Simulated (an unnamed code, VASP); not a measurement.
# Cross-check of InSe between VASP and the unnamed code

Wanted: the spread between two codes on one cell, functional and k mesh.

Method: plane waves, with VASP 6.6.1 beside it; relaxation of cell and atoms at PBEsol, in the unnamed code.

The database entry behind the starting cell differs from later determinations by our own check (c about 1.5 % long), so it need not match the best structure at ambient conditions.

## (1) Starting point

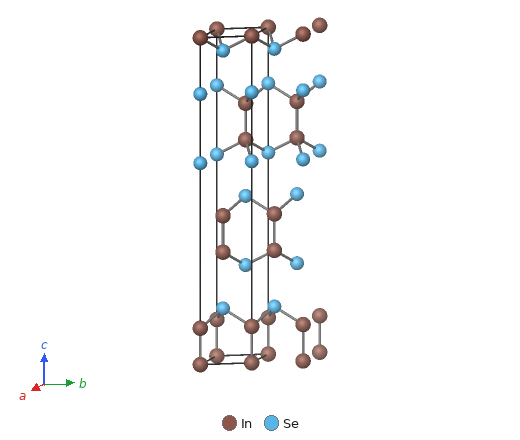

The starting structure, seen slightly off an axis (indium brown, selenium blue). 1×2×1 cells are drawn. This picture shows the conventional cell, with its axes. Bonds to atoms that aren't drawn are left out. Some periodic images of atoms are drawn too.

## (2) VASP: relaxation of cell and atoms, PBEsol

The relaxed volume is the usual yardstick between codes: its relative difference is about their pressure difference at one cell divided by the bulk modulus.

Lines of VASP's logs that name or quote its potential files are left out.

INCAR reads:

```
SYSTEM = InSe
PREC = Accurate
ENCUT = 450
EDIFF = 1E-07
NELM = 100
ISMEAR = 0
SIGMA = 0.03
LREAL = .FALSE.
ALGO = Normal
GGA = PS
NBANDS = 25
LORBIT = 11
LWAVE = .FALSE.
LCHARG = .FALSE.
KPAR = 4
IBRION = 2
NSW = 50
ISIF = 3
EDIFFG = -0.002
```

POSCAR reads:

```
InSe
1.0
    2.0000000000      1.1547005384      8.4400000000
   -2.0000000000      1.1547005384      8.4400000000
    0.0000000000     -2.3094010768      8.4400000000
In Se
2 2
Direct
    0.8886000000      0.8886000000      0.8886000000
    0.0000000000      0.0000000000      0.0000000000
    0.1719000000      0.1719000000      0.1719000000
    0.3835000000      0.3835000000      0.3835000000
```

KPOINTS reads:

```
Automatic mesh
0
Gamma
6 6 6
0 0 0
```

PAW data sets: In_d and Se (PBE family, release 64).

The run is started by

```sh
> mpirun -np 4 vasp_std
```

Numbers of over 12 decimals in the logs are rounded to 6 here.

The log of the run:

```text
[banner, memory and clock lines left out]
running    4 mpi-ranks, on    1 nodes
 distrk:  each k-point on    1 cores,    4 groups
 distr:  one band on    1 cores,    1 groups

 POSCAR found type information on POSCAR InSe
 POSCAR found :  2 types and       4 ions
|                                                                             |
|               ----> ADVICE to this user running VASP <----                  |
|                                                                             |
|     You enforced a specific xc type in the INCAR file but a different       |
|     [... a line on the potential file left out ...]
|     I HOPE YOU KNOW WHAT YOU ARE DOING!                                     |
|                                                                             |

 LDA part: xc-table for (Slater+PW92), standard interpolation
 POSCAR, INCAR and KPOINTS ok, starting setup
 FFT: planning ... GRIDC
 FFT: planning ... GRID_SOFT
 FFT: planning ... GRID
 WAVECAR not read
 entering main loop
       N       E                     dE             d eps       ncg     rms          rms(c)
DAV:   1     0.316889315842E+03    0.31689E+03   -0.16078E+04  1600   0.150E+03
DAV:   2     0.195883755415E+02   -0.29730E+03   -0.29067E+03  1651   0.377E+02
DAV:   3    -0.146478404428E+02   -0.34236E+02   -0.33692E+02  2080   0.143E+02
DAV:   4    -0.159881825186E+02   -0.13403E+01   -0.13379E+01  1835   0.308E+01
DAV:   5    -0.160492327559E+02   -0.61050E-01   -0.61044E-01  2590   0.597E+00    0.652E+00
DAV:   6    -0.156167565120E+02    0.43248E+00   -0.93571E-01  2169   0.168E+01    0.393E+00
DAV:   7    -0.155853846908E+02    0.31372E-01   -0.34393E-01  2251   0.475E+00    0.111E+00
DAV:   8    -0.155818674672E+02    0.35172E-02   -0.31840E-02  2442   0.206E+00    0.556E-01
DAV:   9    -0.155819723365E+02   -0.10487E-03   -0.47016E-03  1897   0.495E-01    0.137E-01
DAV:  10    -0.155819953962E+02   -0.23060E-04   -0.32021E-04  2294   0.138E-01    0.701E-02
DAV:  11    -0.155820551165E+02   -0.59720E-04   -0.12180E-04  1932   0.108E-01    0.193E-02
DAV:  12    -0.155820510868E+02    0.40297E-05   -0.14906E-05  2551   0.488E-02    0.128E-02
DAV:  13    -0.155820532509E+02   -0.21641E-05   -0.39718E-06  1974   0.121E-02    0.614E-03
DAV:  14    -0.155820535973E+02   -0.34638E-06   -0.10177E-06  1801   0.127E-02    0.149E-03
DAV:  15    -0.155820536397E+02   -0.42456E-07   -0.74486E-08  1311   0.232E-03
   1 F= -.15582054E+02 E0= -.15582054E+02  d E =-.155821E+02
[... from here on, the cycles between the ionic steps are left out ...]
   2 F= -.15587905E+02 E0= -.15587905E+02  d E =-.585119E-02
   3 F= -.15588408E+02 E0= -.15588408E+02  d E =-.635453E-02
  11 F= -.15589011E+02 E0= -.15589011E+02  d E =-.235604E-04
  12 F= -.15589000E+02 E0= -.15589000E+02  d E =-.124594E-04
  13 F= -.15589012E+02 E0= -.15589012E+02  d E =-.247966E-04
  14 F= -.15589017E+02 E0= -.15589017E+02  d E =-.468175E-05
  15 F= -.15589028E+02 E0= -.15589028E+02  d E =-.156681E-04
  16 F= -.15589036E+02 E0= -.15589036E+02  d E =-.239995E-04
  17 F= -.15589045E+02 E0= -.15589045E+02  d E =-.855436E-05
  18 F= -.15589050E+02 E0= -.15589050E+02  d E =-.138794E-04
  19 F= -.15589050E+02 E0= -.15589050E+02  d E =-.139417E-04
  20 F= -.15589049E+02 E0= -.15589049E+02  d E =-.128899E-04
  21 F= -.15589050E+02 E0= -.15589050E+02  d E =-.139983E-04
 curvature:  -0.15 expect dE=-0.187E-06 dE for cont linesearch -0.139E-10
 trial: gam= 0.02311 g(F)=  0.385E-06 g(S)=  0.863E-06 ort = 0.995E-07 (trialstep = 0.827E+00)
 search vector abs. value=  0.131E-05
 bond charge predicted
       N       E                     dE             d eps       ncg     rms          rms(c)
DAV:   1    -0.155890542655E+02   -0.37445E-05   -0.12823E-04  2129   0.118E-01    0.108E-02
DAV:   2    -0.155890518080E+02    0.24575E-05   -0.73500E-06  2299   0.380E-02    0.487E-03
DAV:   3    -0.155890511866E+02    0.62144E-06   -0.15152E-06  2203   0.169E-02    0.201E-03
DAV:   4    -0.155890512576E+02   -0.71069E-07   -0.15178E-07  1045   0.430E-03
  22 F= -.15589051E+02 E0= -.15589051E+02  d E =-.779726E-06
 ZBRENT: can't locate minimum, use default step
 trial-energy change:   -0.000001  1 .order   -0.000001   -0.000001   -0.000001
 step:   3.3060(harm=  3.5299)  dis= 0.00030  next Energy=   -15.589053 (dE=-0.221E-05)
 reached required accuracy - stopping structural energy minimisation
```

Parts of OUTCAR (step 2):

```text
ion  position               nearest neighbor table
   1  0.889  0.889  0.889-   3 2.63   3 2.63   3 2.63   2 2.82
   2  0.000  0.000  0.000-   4 2.64   4 2.64   4 2.64   1 2.82
   3  0.172  0.172  0.172-   1 2.63   1 2.63   1 2.63
   4  0.383  0.383  0.383-   2 2.64   2 2.64   2 2.64

  LATTYP: Found a trigonal (rhomboedric) cell.
 ALAT       =     8.7502533297
 COS(alpha) =     0.8955162542

 Subroutine GETGRP returns: Found  6 space group operations
 (whereof  6 operations were pure point group operations)

The static configuration has the point symmetry C_3v.

 Found     32 irreducible k-points:

   k-points           NKPTS =     32   k-points in BZ     NKDIM =     32   number of bands    NBANDS=     25

   dimension x,y,z NGX =    64 NGY =   64 NGZ =   64
   dimension x,y,z NGXF=   128 NGYF=  128 NGZF=  128

   ENCUT  =  450.0 eV  33.07 Ry    5.75 a.u.  15.14 15.14 15.14*2*pi/ulx,y,z

   NELECT =      38.0000    total number of electrons

 k-points in reciprocal lattice and weights: Automatic mesh
   0.00000000  0.00000000  0.00000000       0.005
   0.16666667 -0.00000000  0.00000000       0.028
   0.33333333 -0.00000000  0.00000000       0.028
   0.50000000 -0.00000000  0.00000000       0.014
   0.16666667  0.16666667  0.00000000       0.028
   0.33333333  0.16666667  0.00000000       0.056
   0.50000000  0.16666667  0.00000000       0.056
  -0.33333333  0.16666667 -0.00000000       0.056
  -0.16666667  0.16666667  0.00000000       0.028
[...]
-0.33333333  0.50000000  0.33333333       0.028
   0.50000000  0.50000000  0.50000000       0.005

 average (electrostatic) potential at core
       1 -97.0629       2 -97.0633       3 -54.0798       4 -54.0798

 E-fermi :   4.1205

 k-point     1 :       0.0000    0.0000    0.0000
  band No.  band energies     occupation
    ...
     15       2.3816      2.00000
     16       2.6359      2.00000
     17       2.6359      2.00000
     18       2.7222      2.00000
     19       2.7222      2.00000
     20       5.5414      0.00000
     21       5.9132      0.00000
     22       8.2106      0.00000
     23       8.2106      0.00000
     24       9.1477      0.00000
    ...

 k-point     2 :       0.1667   -0.0000    0.0000
  band No.  band energies     occupation
    ...
     15       1.1984      2.00000
     16       2.1012      2.00000
     17       2.3149      2.00000
     18       2.4422      2.00000
     19       2.8636      2.00000
     20       6.0061      0.00000
     21       6.5580      0.00000
     22       7.5438      0.00000
     23       8.4319      0.00000
     24       8.4436      0.00000
    ...

 k-point     3 :       0.3333   -0.0000    0.0000
  band No.  band energies     occupation
    ...
     15       0.0959      2.00000
     16       1.8159      2.00000
     17       1.8309      2.00000
     18       1.9296      2.00000
     19       2.7055      2.00000
     20       5.3566      0.00000
     21       5.9183      0.00000
     22       7.6441      0.00000
     23       8.0770      0.00000
     24       8.6206      0.00000
    ...

  Total       -0.0026056     -0.0026056      0.0066313      0.0000000     -0.0000000      0.0000000
  in kB       -0.0355468     -0.0355468      0.0904677      0.0000000     -0.0000000      0.0000000
  external PRESSURE =       0.0064581 kB  Pullay stress =       0.0000000 kB

  energy-cutoff  :      450.00
  volume of cell :      117.44
      direct lattice vectors                 reciprocal lattice vectors
     2.006822021  1.158639234  8.417961650     0.249150146  0.143846904  0.039597868
    -2.006822021  1.158639234  8.417961650    -0.249150146  0.143846904  0.039597868
     0.000000000 -2.317278469  8.417961650     0.000000000 -0.287693808  0.039597868

 POSITION                                       TOTAL-FORCE (eV/Angst)
 -----------------------------------------------------------------------------------
      0.00000      0.00000     22.45939         0.000000     -0.000000      0.001175
      0.00000      0.00000     25.23653         0.000000      0.000000     -0.000225
      0.00000      0.00000      4.34688         0.000000      0.000000     -0.001728
      0.00000      0.00000      9.67770         0.000000     -0.000000      0.000778
 -----------------------------------------------------------------------------------
    total drift:                                0.000000      0.000000      0.000370

  FREE ENERGIE OF THE ION-ELECTRON SYSTEM (eV)
  ---------------------------------------------------
  free  energy   TOTEN  =       -15.5890512576 eV

  energy  without entropy=      -15.5890512576  energy(sigma->0) =      -15.58905126

 reached required accuracy - stopping structural energy minimisation

 total charge
# of ion       s       p       d       tot
------------------------------------------
    1        0.859   0.674   9.885  11.417
    2        0.858   0.673   9.885  11.416
    3        1.474   2.323   0.023   3.820
    4        1.475   2.322   0.023   3.820
--------------------------------------------------
tot          4.666   5.993  19.815  30.474

[... 3 further parts left out ...]
```

## (3) the unnamed code: relaxation of cell and atoms, PBEsol

The unnamed code runs on its default PAW (the set named soft_2) files.

The same cell, functional, mesh and smearing now go to the unnamed code, which takes its cutoff from its data sets.

input.yaml reads:

```yaml
crystal:
  lattice:
    - [2.0, 1.1547005384, 8.44]
    - [-2.0, 1.1547005384, 8.44]
    - [0.0, -2.3094010768, 8.44]
  atoms:
    - { symbol: In, position: [0.8886, 0.8886, 0.8886] }
    - { symbol: In, position: [0.0, 0.0, 0.0] }
    - { symbol: Se, position: [0.1719, 0.1719, 0.1719] }
    - { symbol: Se, position: [0.3835, 0.3835, 0.3835] }
hamiltonian:
  xc: pbesol
  pseudopotentials: { kind: paw }
kpoints:
  mp_grid: { grid: [6, 6, 6] }
scf:
  occupations: { method: gaussian, width: 0.03 }
relax:
  f_tol: 0.01
  max_steps: 60
  cell: { stress_tol: 0.05 }
output:
  forces: true
  stress: true
```

The run is started by

```sh
> dft run input.yaml --threads 4 --pin off --max-ram 9216MiB --backend cpu --events-out ev --progress --plain --runs-dir out
```

The log of the run:

```text
basis.fft_grid_basis auto: the FFT boxes are laid along the combinations [[1, 0, -1], [0, 1, -1], [0, 0, 1]] of the cell's own vectors, 4.000, 4.000 and 8.750 Å long. The dense box has 27×27×60 points. Along the cell's own vectors, as sized, it would have 60×60×60, 4.94 times as many. Of the 6 symmetry operations that the crystal satisfies within crystal.symmetry.tolerance (time reversal apart; of a slab, those that  [...]
Engine: dft, aarch64-unknown-linux-gnu
Pseudopotentials: kind: paw
Pseudopotential: In, paw, valence charge 13, recommended cutoff 420 eV (normal), In.paw
Pseudopotential: Se, paw, valence charge 16, recommended cutoff 420 eV (normal), Se.paw
Functional definition: PBEsol
  exchange = pbesol_x
  correlation = pbesol_c
Crystal: 4 atoms, lattice volume = 116.948 Å³
Basis set: ecut = 420 eV, 2309 PW (Γ), FFT grids on a1−a3, a2−a3, a3, exchange–correlation on 54×54×120 points (8 copies of the dense FFT grid, shifted against one another)
Bands: 35, of which v1, the nominal top of the filled ones, is band 29 counted from 1 (28 counted from 0)
Symmetry: 6 space group operations
Space group: R3m (ITA 160), of the structure as read, at distance tolerance 4.9e-5 Å
k-points: 32 of 216 (time reversal used)
Non-local potential: In, projectors of the file, l = 0: 2, l = 1: 2, l = 2: 2, l = 3: 2
Non-local potential: Se, projectors of the file, l = 0: 2, l = 1: 2, l = 2: 3, l = 3: 1
PAW form: soft (Blöchl's): semilocal exchange-correlation on the pseudo side does not see the compensation charge
PAW frozen core: In, regenerated for the run's functional, and the local potential with it (the file was generated under x = pbe(κ = 0.804, μ = 0.219515), c = pbe(β = 0.066725))
PAW frozen core: Se, regenerated for the run's functional, and the local potential with it (the file was generated under x = pbe(κ = 0.804, μ = 0.219515), c = pbe(β = 0.066725))
PAW one-centre angular grid: In, 590 points (default); XC on 64 Gauss nodes
PAW one-centre angular grid: Se, 590 points (default); XC on 64 Gauss nodes
Initial density: superposition of atomic densities (neutral atoms: chi_scale 0, normalization atom), corrected by the library's trained network
Initial wavefunctions: pseudopotential atomic-orbital guess
Functional: x = pbesol(κ = 0.804, μ = 0.123457), c = pbesol(β = 0.046)
SCF iter   1: F=—  HF=-21901.159361 eV  |F-HF|=—  |Δ(HF+E_count)|=         —  Δρ=4.17e-3  dr2=4.55e-2  ethr=1.77e-3  ⟨swp⟩=6.8  Hψ=4795  notcnv=0
preconditioner: auto → Resta (q_TF=auto, 2.427 Å⁻¹)  ε∞=3.3  [insulator: Δε(μ)=0.330 eV  Ē_g=13.870 eV  σ=0.030 eV  W_gap=1.00  n_scr=30 (ndim 8)  ℏωp=21.2 eV  f_vac=0.086  D(μ)=0.00/eV (n_scr^D=0)  ε∞_Penn≈3.3]
SCF iter   2: F=—  HF=-21901.148091 eV  |F-HF|=—  |Δ(HF+E_count)|=   1.13e-2  Δρ=1.48e-3  dr2=2.70e-3  ethr=7.85e-5  ⟨swp⟩=2.8  Hψ=1596  notcnv=0  defer=38
SCF iter   3: F=—  HF=-21901.147738 eV  |F-HF|=—  |Δ(HF+E_count)|=   3.53e-4  Δρ=6.34e-4  dr2=5.72e-4  ethr=4.65e-6  ⟨swp⟩=2.0  Hψ=1594  notcnv=0  defer=38
SCF iter   4: F=—  HF=-21901.147808 eV  |F-HF|=—  |Δ(HF+E_count)|=   7.07e-5  Δρ=1.88e-4  dr2=5.26e-5  ethr=9.87e-7  ⟨swp⟩=2.0  Hψ=1304  notcnv=0  defer=38
SCF iter   5: F=—  HF=-21901.147841 eV  |F-HF|=—  |Δ(HF+E_count)|=   3.31e-5  Δρ=4.03e-5  dr2=2.17e-6  ethr=9.07e-8  ⟨swp⟩=2.0  Hψ=1366  notcnv=0  defer=38
SCF iter   6: F=—  HF=-21901.147844 eV  |F-HF|=—  |Δ(HF+E_count)|=   2.85e-6  Δρ=8.85e-6  dr2=1.21e-7  ethr=3.74e-9  ⟨swp⟩=2.0  Hψ=1646  notcnv=0  defer=38
SCF iter   7: F=-21901.147844 eV  HF=-21901.147844 eV  |F-HF|=6.74e-9  |Δ(HF+E_count)|=   1.51e-7  Δρ=2.92e-6  dr2=1.16e-8  ethr=1.72e-10  ⟨swp⟩=4.0  Hψ=3719  notcnv=0
SCF 1 converged in 7 iterations: F = -21901.147844 eV  dr2 = 1.16e-8
  greatest PAW one-centre occupation: 1.000 electrons in one spin orbital (limit 2), on the Se atom at site 2 (counted from 0), in its partial waves of l = 2
relax step   1: F+E_penalty+E_count = -21901.14784437 eV  Δ(F+E_penalty+E_count) = +0.000e0 eV  max|allowed force component| = 2.984e-1 eV/Å  Δτ_max = 0.0000 Å  P = +0.186 GPa  Ω = 116.948 Å³  (7 SCF iters, dr2 threshold 1.00e-7 eV, accepted)
[...]
relax step   2: F+E_penalty+E_count = -21901.10115889 eV  Δ(F+E_penalty+E_count) = +4.669e-2 eV  max|allowed force component| = 9.137e-1 eV/Å  Δτ_max = 0.0877 Å  P = +0.584 GPa  Ω = 117.717 Å³  energy of the carried Pulay correction = -1.337e-4 eV  (7 SCF iters, dr2 threshold 4.00e-7 eV, rejected (line search))
[...]
relax step   3: F+E_penalty+E_count = -21901.15388293 eV  Δ(F+E_penalty+E_count) = -6.039e-3 eV  max|allowed force component| = 3.414e-2 eV/Å  Δτ_max = 0.0166 Å  P = -0.070 GPa  Ω = 117.360 Å³  energy of the carried Pulay correction = -7.173e-5 eV  (10 SCF iters, accepted)
[...]
relax step   4: F+E_penalty+E_count = -21901.15376159 eV  Δ(F+E_penalty+E_count) = +1.213e-4 eV  max|allowed force component| = 2.349e-2 eV/Å  Δτ_max = 0.0044 Å  P = -0.043 GPa  Ω = 117.502 Å³  energy of the carried Pulay correction = -9.649e-5 eV  (5 SCF iters, dr2 threshold 1.17e-7 eV, rejected (line search))
[...]
relax step   5: F+E_penalty+E_count = -21901.15413794 eV  Δ(F+E_penalty+E_count) = -2.550e-4 eV  max|allowed force component| = 2.549e-3 eV/Å  Δτ_max = 0.0025 Å  P = -0.008 GPa  Ω = 117.278 Å³  energy of the carried Pulay correction = -5.750e-5 eV  (8 SCF iters, accepted)
[...]
relax step   6: F+E_penalty+E_count = -21901.15420257 eV  Δ(F+E_penalty+E_count) = -6.463e-5 eV  max|allowed force component| = 2.568e-3 eV/Å  Δτ_max = 0.0000 Å  P = -0.009 GPa  Ω = 117.278 Å³  stress off target by 1.05e-2 GPa  SCF on the basis re-selected at this cell (its energy is not comparable with the rows above)  (5 SCF iters)
basis re-selected at this cell: Δ(F+E_penalty+E_count) = -6.463e-5 eV, ΔP = -0.000 GPa vs the last step (what re-selecting the basis moved, of the pressure what is left beyond the Pulay correction that the steps carried, after the strain that the cell walked since its last selection, with what the two solves' SCF thresholds leave and, on support functions, any second-order correction that the steps lacked; it is no m [...]
SCF converged after 5 iterations
Free energy (F): -21901.154203 eV
Harris-Foulkes:  -21901.154203 eV  (|F-HF|=2.18e-11)
Internal energy: -21901.154203 eV  (E = F + TS)
E sigma→0 (E₀):  -21901.154203 eV
Fermi energy:    7.276586 eV
--- Per-component energies (eV) ---
  E_band       = -922.816884
  E_kinetic    = 723.107833
  E_local      = -7921.768448  (includes V_loc(G=0)·N_el)
  E_nonlocal   = -448.446085
  E_hartree    = 3644.897050
  E_xc         = -632.895839
  E_vxc        = -394.989205  (∫ρ·V_xc dr)
  E_paw        = -11904.097124  (= ΣΔE_a)
  E_vpaw       = -170.513996  (= ΣTr[D̂ρ^β])
  E_aug_tail   = -0.001160  (compensation charges beyond the density's cutoff)
  E_ewald      = -5364.439136
  E_core_change = 2.488706  (= ΣΔE_core)
  E_smearing   = -0.000000  (= −TS)
  E_closure    = -0.000000  (closes the sum)
  Σ components = -21901.154203   (vs F -21901.154203, Δ=0.00e0)
--- Forces (eV/Å), atoms counted from 1 ---
  atom   1  In     0.00000000     0.00000000    -0.00081906
  atom   2  In     0.00000000     0.00000000     0.00050655
  atom   3  Se    -0.00000000     0.00000000     0.00256801
  atom   4  Se    -0.00000000     0.00000000    -0.00225522
  max |Σ_I F_I| component: 2.75e-7 eV/Å
--- Stress (GPa, compression-positive) ---
       -0.010485       0.000000       0.000000
        0.000000      -0.010485      -0.000000
        0.000000      -0.000000      -0.004982
  P = ⅓ Tr σ = -0.0087 GPa (-0.087 kbar)
--- Relaxed structure (5 steps of the walk, 3 accepted, 1 SCFs on fresh bases) ---
  F+E_penalty+E_count = -21901.15420257 eV   max|allowed force component| = 2.568e-3 eV/Å   (the final SCF, on the basis selected at the relaxed cell)
  cell:  # Å, volume = 117.2778 Å³
    - [2.005978, 1.158152, 8.413432]
    - [-2.005978, 1.158152, 8.413432]
    - [0, -2.316303, 8.413432]
  atoms:
    - { symbol: In, position: [0.889321, 0.889321, 0.889321] }
    - { symbol: In, position: [-0.000660585, -0.000660585, -0.000660585] }
    - { symbol: Se, position: [0.172141, 0.172141, 0.172141] }
    - { symbol: Se, position: [0.383199, 0.383199, 0.383199] }
```

Wall time 30 s (4 threads of Arm Neoverse N1, shared host); peak memory 0.43 GiB.

## (4) Comparison

Known differences besides the PAW data sets themselves: both relaxations stop at a tolerance, which leaves soft axes loose, and VASP keeps its plane-wave basis; the data sets hold 58 valence electrons in the unnamed code (default PAW (the set named soft_2) files) and 38 in VASP; the cutoff is 420 eV in the unnamed code and 450 eV in VASP; the unnamed code makes its cores anew for this functional, VASP keeps those of its PBE data sets; VASP leaves aspherical gradient terms in its spheres out (LASPH is not set), the unnamed code keeps them; the unnamed code adds a Pulay correction to the stress that steers its cell, VASP none. Total energies have different zeros and are not compared.

Both answers:

| quantity | unnamed code | VASP | difference |
| --- | --- | --- | --- |
| volume (Å³) | 117.28 | 117.44 | -0.14 % |
| edge a after relaxation, in the typed setting (Å) | 8.726 | 8.731 | -0.05 % |

The walks stopped with -0.01 GPa left in the unnamed code and 0.00 GPa in VASP; each walk ends within a tolerance, so the volume difference is uncertain by about these residues over the bulk modulus, most in soft cells.

## (5) What came out

- difference in volume (relaxation of cell and atoms, PBEsol): -0.14 %

In words: The difference in volume is -0.14 % (relaxation of cell and atoms, PBEsol), within the 1.2 % picked in this series as the mark of a large difference, as far as the stopping tolerances let one tell. Differences of this kind measure data sets and numerical settings, not the functional's error against experiment.

[Lines on the potential files, build, host, timing and source positions are cut from VASP's logs without a mark.]

[Logs are printed without paths, hosts, clocks, repeated set-up lines and the standing remarks that a program may print on its own settings, such as how far it seeks lower states.]

[Hosts, paths, dates, database ids (printed as entryN), source tags and the programs' standing remarks are cut or masked in the printed files.]
